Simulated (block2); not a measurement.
# [H2]+ (SMILES [H][H+]): DMRG/6-311G(d,p)

What is the vertical electron affinity of [H2]+ at DMRG/6-311G**? The job is set up through a Python script.

The results are computed with block2 0.5.4.

**What is known from experiment.**

Rovibrational levels of free $\mathrm{H_2^+}$ near dissociation

Q: What was measured, and how?
A: Level positions of the gas-phase cation were measured by pulsed-field-ionization zero-kinetic-energy photoelectron spectroscopy of $\mathrm{H_2}$ in a supersonic beam [1, 2]. Three-photon excitation through intermediate states stretched the molecule stepwise and selected its para or ortho form [2].

Q: How are some of the levels near threshold spaced?
A: In the ground state $X^+\,{}^2\Sigma_g^+$, labelled $(v,N)$, para $(18,2)$ lies $4.349 \pm 0.027\ \mathrm{cm^{-1}}$ above $(17,6)$ [1]. Ortho $(18,1)$ and $(16,9)$ lie $14.56 \pm 0.04$ and $6.39 \pm 0.06\ \mathrm{cm^{-1}}$ below $(18,3)$ [1]. Uncertainties are one standard deviation [1].

Q: Were quasi-bound levels seen?
A: Yes. $(18,4)$ lies $20.41 \pm 0.04\ \mathrm{cm^{-1}}$ above $(17,6)$, and $(17,7)$ lies $17.11 \pm 0.06\ \mathrm{cm^{-1}}$ above $(18,3)$ [1].

Q: How strongly are the bound levels held?
A: Relative to $\mathrm{H^+ + H}(1s)$, the rotationless levels $v=15$, 16, 17 and 18 are bound by $848.74 \pm 0.03$, $431.880 \pm 0.027$, $155.59 \pm 0.03$ and $24.03 \pm 0.11\ \mathrm{cm^{-1}}$ [2]. Much deeper, $(2,1)$ is bound by $17072.15 \pm 0.05\ \mathrm{cm^{-1}}$ [2]. The excited state $A^+\,{}^2\Sigma_u^+$ is only just bound, by $3.42 \pm 0.03\ \mathrm{cm^{-1}}$ in $(0,0)$ and $2.49 \pm 0.04\ \mathrm{cm^{-1}}$ in $(0,1)$ [2].

Q: What should a calculation be compared with?
A: The intervals are the cleaner test, because the near-threshold binding energies rest on a calculated binding energy for the reference level. The rotationless spacings from $v=15$ to 18 are $416.86$, $276.29$ and $131.56\ \mathrm{cm^{-1}}$, from differences of the values in [2]. They call for computed rovibrational levels, not a well depth or harmonic frequency, and at this precision adiabatic and nonadiabatic corrections matter.

Sources

[1] "Observation and calculation of the quasi-bound rovibrational levels of the electronic ground state of H$_2^+$" (2017, arXiv:1701.03603)
[2] "Structure and dynamics of H$_2^+$ near the dissociation threshold: a combined experimental and computational investigation" (2016, arXiv:1606.05322)

The runs below aren't set against these values.

## Step 1: Starting point

[H2]+ has 2 atoms, charge +1, and is taken as a doublet. SMILES: `[H][H+]`. The coordinates come from a GFN2-xTB relaxation.

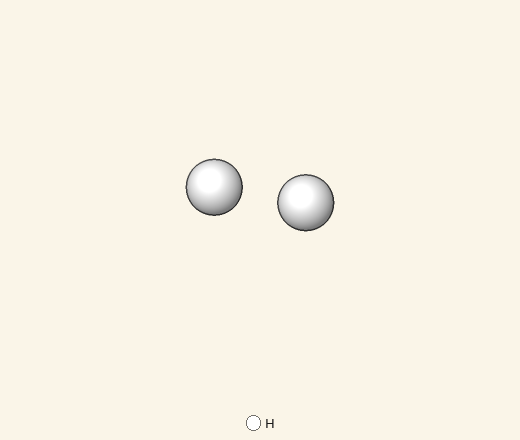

Viewed from a chosen angle; hydrogen white.

## Step 2: The energy at DMRG/6-311G(d,p)

run_dmrg.py reads:

```python
import numpy as np
from pyscf import dft, gto, mcscf, scf
from pyblock2._pyscf.ao2mo import integrals as itg
from pyblock2.driver.core import DMRGDriver, SymmetryTypes

mol = gto.M(atom="""
H      0.000000     0.000000     0.000000
H      0.000000     0.000000     1.026910
""", basis="6-311g**", charge=1, spin=1, verbose=3, max_memory=2000)
print("nao = %d" % (mol.nao))
mf = scf.ROHF(mol)
mf.conv_tol = 1e-10
mf.max_cycle = 200
mf.kernel()
if not mf.converged:
    mf = mf.newton().run(mf.mo_coeff, mf.mo_occ)
print("reference energy = %.10f" % (mf.e_tot))
ks = dft.UKS(mol, xc="camb3lyp").set(conv_tol=1e-9, verbose=3).run(mf.make_rdm1())
if ks.converged:
    print("E(CAM-B3LYP) = %.8f" % (ks.e_tot))
ks = dft.UKS(mol, xc="pbe0").set(conv_tol=1e-9, verbose=3).run(mf.make_rdm1())
if ks.converged:
    print(f"E(PBE0) = {ks.e_tot:.8f}")
ks = dft.UKS(mol, xc="blyp").set(conv_tol=1e-9, verbose=3).run(mf.make_rdm1())
if ks.converged:
    print(f"E(BLYP) = {ks.e_tot:.8f}")
ks = dft.UKS(mol, xc="pbe").set(conv_tol=1e-9, verbose=3).run(mf.make_rdm1())
if ks.converged:
    print("E(PBE) = %.8f" % (ks.e_tot))
ncas, n_elec, spin, ecore, h1e, g2e, orb_sym = itg.get_rhf_integrals(mf, ncore=0, ncas=12, pg_symm=False, g2e_symm=1)
dmrg = DMRGDriver(scratch="./tmp", symm_type=SymmetryTypes.SU2, stack_mem=1500 << 20, n_threads=1)
idx = dmrg.orbital_reordering(h1e, g2e, method="fiedler")
print("orbital order:", idx.tolist())
h1e = h1e[np.ix_(idx, idx)]
g2e = g2e[np.ix_(idx, idx, idx, idx)]
orb_sym = np.array(orb_sym)[idx]
dmrg.initialize_system(n_sites=ncas, n_elec=n_elec, spin=spin, orb_sym=orb_sym)
mpo = dmrg.get_qc_mpo(h1e=h1e, g2e=g2e, ecore=ecore, iprint=0)
occs = np.array([1.9] * 0 + [1.0] * 1 + [0.1] * 11)[idx]
psi = dmrg.get_random_mps(tag="GS", bond_dim=25, nroots=1, occs=occs)
bond_dims = [25] * 3 + [50] * 4 + [100] * 3
noises = [0.0001] * 3 + [0.0001] * 4 + [1e-05] * 3 + [0]
thrds = [1e-09] * 10
e = dmrg.dmrg(mpo, psi, n_sweeps=16, tol=1e-06, bond_dims=bond_dims, noises=noises, thrds=thrds, iprint=1)
ms, dws, es = dmrg.get_dmrg_results()
print("discarded weight = %.3e" % (dws[-1]))
print(f"total energy = {e:.10f}")
dm1 = dmrg.get_1pdm(psi)
print("occupation numbers =", np.round(np.linalg.eigvalsh(dm1)[::-1], 5).tolist())
c_act = mf.mo_coeff[:, 0:12][:, idx]
dm_ao = c_act @ dm1 @ c_act.T
print("dipole moment (debye) =", np.round(scf.hf.dip_moment(mol, dm_ao, verbose=0), 4).tolist())
print(f"largest bipartite entropy = {max(dmrg.get_bipartite_entanglement(psi)):.4f}")
csf, coef = dmrg.get_csf_coefficients(psi, cutoff=0.1, iprint=1)
print(f"leading coefficient squared = {np.max(np.abs(coef)) ** 2:.4f}")
ci = mcscf.CASCI(mf, 12, (1, 0))
ci.fix_spin_(ss=0.75)
ci.fcisolver.conv_tol = 1e-10
ci.fcisolver.max_cycle = 200
ci.kernel()
print(f"FCI energy = {ci.e_tot:.10f}")
```

Started as:

```bash
$ python run_dmrg.py
```

Standard output:

```text
nao = 12
converged SCF energy = -0.601069007564393
reference energy = -0.6010690076
converged SCF energy = -0.602981628360738  <S^2> = 0.75  2S+1 = 2
E(CAM-B3LYP) = -0.60298163
converged SCF energy = -0.607495060272529  <S^2> = 0.75  2S+1 = 2
E(PBE0) = -0.60749506
converged SCF energy = -0.605354541220477  <S^2> = 0.75  2S+1 = 2
E(BLYP) = -0.60535454
converged SCF energy = -0.60753885361674  <S^2> = 0.75  2S+1 = 2
E(PBE) = -0.60753885
orbital order: [2, 3, 9, 10, 0, 1, 6, 11, 4, 5, 8, 7]

Sweep =    0 | Direction =  forward | Bond dimension =   25 | Noise =  1.00e-04 | Dav threshold =  1.00e-09
Time elapsed =      0.056 | E =      -0.6010690076 | DW = 2.62473e-21

Sweep =    1 | Direction = backward | Bond dimension =   25 | Noise =  1.00e-04 | Dav threshold =  1.00e-09
Time elapsed =      0.109 | E =      -0.6010690076 | DE = 2.22e-16 | DW = 3.15742e-21

Sweep =    2 | Direction =  forward | Bond dimension =   25 | Noise =  1.00e-04 | Dav threshold =  1.00e-09
Time elapsed =      0.165 | E =      -0.6010690076 | DE = 4.44e-16 | DW = 4.31508e-22

Sweep =    3 | Direction = backward | Bond dimension =   50 | Noise =  1.00e-04 | Dav threshold =  1.00e-09
Time elapsed =      0.218 | E =      -0.6010690076 | DE = 0.00e+00 | DW = 2.03724e-22

Sweep =    4 | Direction =  forward | Bond dimension =   50 | Noise =  1.00e-04 | Dav threshold =  1.00e-09
Time elapsed =      0.272 | E =      -0.6010690076 | DE = 0.00e+00 | DW = 2.66713e-22

Sweep =    5 | Direction = backward | Bond dimension =   50 | Noise =  1.00e-04 | Dav threshold =  1.00e-09
Time elapsed =      0.325 | E =      -0.6010690076 | DE = 2.22e-16 | DW = 3.47673e-21

Sweep =    6 | Direction =  forward | Bond dimension =   50 | Noise =  1.00e-04 | Dav threshold =  1.00e-09
Time elapsed =      0.379 | E =      -0.6010690076 | DE = 0.00e+00 | DW = 1.32607e-21

Sweep =    7 | Direction = backward | Bond dimension =  100 | Noise =  1.00e-05 | Dav threshold =  1.00e-09
Time elapsed =      0.434 | E =      -0.6010690076 | DE = -4.44e-16 | DW = 8.94785e-21

Sweep =    8 | Direction =  forward | Bond dimension =  100 | Noise =  1.00e-05 | Dav threshold =  1.00e-09
Time elapsed =      0.488 | E =      -0.6010690076 | DE = -8.88e-16 | DW = 3.42857e-21

Sweep =    9 | Direction = backward | Bond dimension =  100 | Noise =  1.00e-05 | Dav threshold =  1.00e-09
Time elapsed =      0.542 | E =      -0.6010690076 | DE = -2.22e-16 | DW = 1.62903e-24

Sweep =   10 | Direction =  forward | Bond dimension =  100 | Noise =  0.00e+00 | Dav threshold =  1.00e-07
Time elapsed =      0.592 | E =      -0.6010690076 | DE = 8.88e-16 | DW = 1.78749e-28

discarded weight = 1.787e-28
total energy = -0.6010690076
occupation numbers = [1.0, 0.0, 0.0, -0.0, -0.0, -0.0, -0.0, -0.0, -0.0, -0.0, -0.0, -0.0]
dipole moment (debye) = [-0.0, 0.0, 2.4662]
largest bipartite entropy = 0.0000
mps center changed (temporarily)
DTRIE T =      0.001
Number of CSF =          1 (cutoff =       0.1)
Sum of weights of included CSF =    0.999999999991620

CSF          0 0000-0000000  =   -0.999999999995810
leading coefficient squared = 1.0000
CASCI E = -0.601069007564393  E(CI) = -1.11637922065025  S^2 = 0.7500000
FCI energy = -0.6010690076
```

It took 2.8 s on 1 thread of Arm Neoverse V1, shared host; peak memory 0.25 GiB.

## Step 3: Singlet neutral H2: the energy at DMRG/6-311G(d,p)

run_dmrg.py reads:

```python
import numpy as np
from pyscf import dft, gto, lo, mcscf, scf
from pyblock2._pyscf.ao2mo import integrals as itg
from pyblock2.driver.core import DMRGDriver, SymmetryTypes

geom = [
    ("H", (0.000000, 0.000000, 0.000000)),
    ("H", (0.000000, 0.000000, 1.026910)),
]
mol = gto.M(
    atom=geom,
    basis="6-311g**",
    spin=0,
    verbose=3,
    max_memory=2000,
)
print("nao                     : %d" % (mol.nao))
mf = scf.RHF(mol)
mf.conv_tol = 1e-10
mf.max_cycle = 200
mf.kernel()
if not mf.converged:
    mf = mf.newton().run(mf.mo_coeff, mf.mo_occ)
print("SCF energy              : %.10f" % (mf.e_tot))
# a few density functionals on the same geometry and basis
ks = dft.RKS(mol, xc="camb3lyp").set(conv_tol=1e-9, verbose=3).run()
if ks.converged:
    print(f"E(CAM-B3LYP)            : {ks.e_tot:.8f}")
ks = dft.RKS(mol, xc="pbe0").set(conv_tol=1e-9, verbose=3).run()
if ks.converged:
    print("E(PBE0)                 : %.8f" % (ks.e_tot))
ks = dft.RKS(mol, xc="blyp").set(conv_tol=1e-9, verbose=3).run()
if ks.converged:
    print(f"E(BLYP)                 : {ks.e_tot:.8f}")
ks = dft.RKS(mol, xc="pbe").set(conv_tol=1e-9, verbose=3).run()
if ks.converged:
    print("E(PBE)                  : %.8f" % (ks.e_tot))
# localise doubly occupied and virtual orbitals apart
mo = mf.mo_coeff.copy()
for a, b in ((0, 1), (1, 12)):
    if b - a > 1:
        mo[:, a:b] = lo.PM(mol, mo[:, a:b]).kernel()
mf.mo_coeff = mo
ncas, n_elec, spin, ecore, h1e, g2e, orb_sym = itg.get_rhf_integrals(mf, ncore=0, ncas=12, pg_symm=False, g2e_symm=1)
dmrg = DMRGDriver(scratch="./tmp", symm_type=SymmetryTypes.SU2, stack_mem=1500 << 20, n_threads=1)
# orbital ordering
idx = dmrg.orbital_reordering(h1e, g2e, method="fiedler")
print("orbital order:", idx.tolist())
h1e = h1e[np.ix_(idx, idx)]
g2e = g2e[np.ix_(idx, idx, idx, idx)]
orb_sym = np.array(orb_sym)[idx]
dmrg.initialize_system(n_sites=ncas, n_elec=n_elec, spin=spin, orb_sym=orb_sym)
mpo = dmrg.get_qc_mpo(h1e=h1e, g2e=g2e, ecore=ecore, iprint=0)
occs = np.array([1.7] * 1 + [0.3] * 11)[idx]
psi = dmrg.get_random_mps(tag="GS", bond_dim=75, nroots=1, occs=occs)
bond_dims = [75] * 4 + [100] * 2
noises = [0.0001] * 4 + [1e-05] * 2 + [0]
thrds = [1e-08] * 6
e = dmrg.dmrg(mpo, psi, n_sweeps=12, tol=1e-06, bond_dims=bond_dims, noises=noises, thrds=thrds, iprint=1)
ms, dws, es = dmrg.get_dmrg_results()
print("max discarded weight    : %.3e" % (dws[-1]))
print(f"total energy            : {e:.10f}")
dm1 = dmrg.get_1pdm(psi)
print("occupation numbers      :", np.round(np.linalg.eigvalsh(dm1)[::-1], 5).tolist())
c_act = mf.mo_coeff[:, 0:12][:, idx]
dm_ao = c_act @ dm1 @ c_act.T
print("dipole / D              :", np.round(scf.hf.dip_moment(mol, dm_ao, verbose=0), 4).tolist())
print("largest bipartite entropy: %.4f" % (max(dmrg.get_bipartite_entanglement(psi))))
csf, coef = dmrg.get_csf_coefficients(psi, cutoff=0.05, iprint=1)
print("c0^2                    : %.4f" % (np.max(np.abs(coef)) ** 2))
# exact diagonalisation in the same space
ci = mcscf.CASCI(mf, 12, (1, 1))
ci.fix_spin_(ss=0)
ci.fcisolver.conv_tol = 1e-10
ci.fcisolver.max_cycle = 200
ci.kernel()
print("E(FCI)                  : %.10f" % (ci.e_tot))
```

Started as:

```bash
$ python run_dmrg.py
```

Standard output:

```text
nao                     : 12
converged SCF energy = -1.09658233696362
SCF energy              : -1.0965823370
converged SCF energy = -1.14015353162795
E(CAM-B3LYP)            : -1.14015353
converged SCF energy = -1.13715201792014
E(PBE0)                 : -1.13715202
converged SCF energy = -1.13968808407337
E(BLYP)                 : -1.13968808
converged SCF energy = -1.13718421322679
E(PBE)                  : -1.13718421
orbital order: [2, 8, 4, 9, 11, 1, 0, 10, 6, 7, 5, 3]

Sweep =    0 | Direction =  forward | Bond dimension =   75 | Noise =  1.00e-04 | Dav threshold =  1.00e-08
Time elapsed =      0.089 | E =      -1.1339782795 | DW = 7.28160e-21

Sweep =    1 | Direction = backward | Bond dimension =   75 | Noise =  1.00e-04 | Dav threshold =  1.00e-08
Time elapsed =      0.180 | E =      -1.1373534579 | DE = -3.38e-03 | DW = 7.26471e-21

Sweep =    2 | Direction =  forward | Bond dimension =   75 | Noise =  1.00e-04 | Dav threshold =  1.00e-08
Time elapsed =      0.273 | E =      -1.1373717472 | DE = -1.83e-05 | DW = 1.07406e-20

Sweep =    3 | Direction = backward | Bond dimension =   75 | Noise =  1.00e-04 | Dav threshold =  1.00e-08
Time elapsed =      0.365 | E =      -1.1373717472 | DE = -4.44e-16 | DW = 9.60108e-21

Sweep =    4 | Direction =  forward | Bond dimension =  100 | Noise =  1.00e-05 | Dav threshold =  1.00e-08
Time elapsed =      0.457 | E =      -1.1373717472 | DE = 1.11e-15 | DW = 9.35536e-21

Sweep =    5 | Direction = backward | Bond dimension =  100 | Noise =  1.00e-05 | Dav threshold =  1.00e-08
Time elapsed =      0.548 | E =      -1.1373717472 | DE = -4.44e-16 | DW = 8.32456e-21

Sweep =    6 | Direction =  forward | Bond dimension =  100 | Noise =  0.00e+00 | Dav threshold =  1.00e-07
Time elapsed =      0.628 | E =      -1.1373717472 | DE = 0.00e+00 | DW = 3.56457e-21

max discarded weight    : 3.565e-21
total energy            : -1.1373717472
occupation numbers      : [1.94077, 0.04912, 0.00545, 0.0019, 0.0019, 0.00027, 0.00022, 0.00015, 0.00015, 5e-05, 2e-05, 1e-05]
dipole / D              : [0.0, 0.0, 0.0002]
largest bipartite entropy: 0.1378
mps center changed (temporarily)
DTRIE T =      0.001
Number of CSF =          2 (cutoff =      0.05)
Sum of weights of included CSF =    0.994063679977058

CSF          0 000000200000  =   -0.984803408230347
CSF          1 000002000000  =    0.155646802456558
c0^2                    : 0.9698
CASCI E = -1.13737174924222  E(CI) = -1.65268196232808  S^2 = 0.0000000
E(FCI)                  : -1.1373717492
```

Run time: 2.6 s. Hardware: 1 thread of Arm Neoverse V1, shared host; peak memory 0.25 GiB.

## Step 4: Outcome

At DMRG/6-311G**:

```
                                                                   quantity        value
                                         run 1, DMRG/6-311G**: total energy  -0.60107 Eh
                                           singlet neutral H2: total energy  -1.13737 Eh
singlet neutral H2: dipole moment (of the density that the program reports)       0.00 D
                        vertical electron affinity (to the singlet neutral)    14.594 eV
```

At fixed nuclei the extra electron is bound by 14.59 eV (1408 kJ/mol).
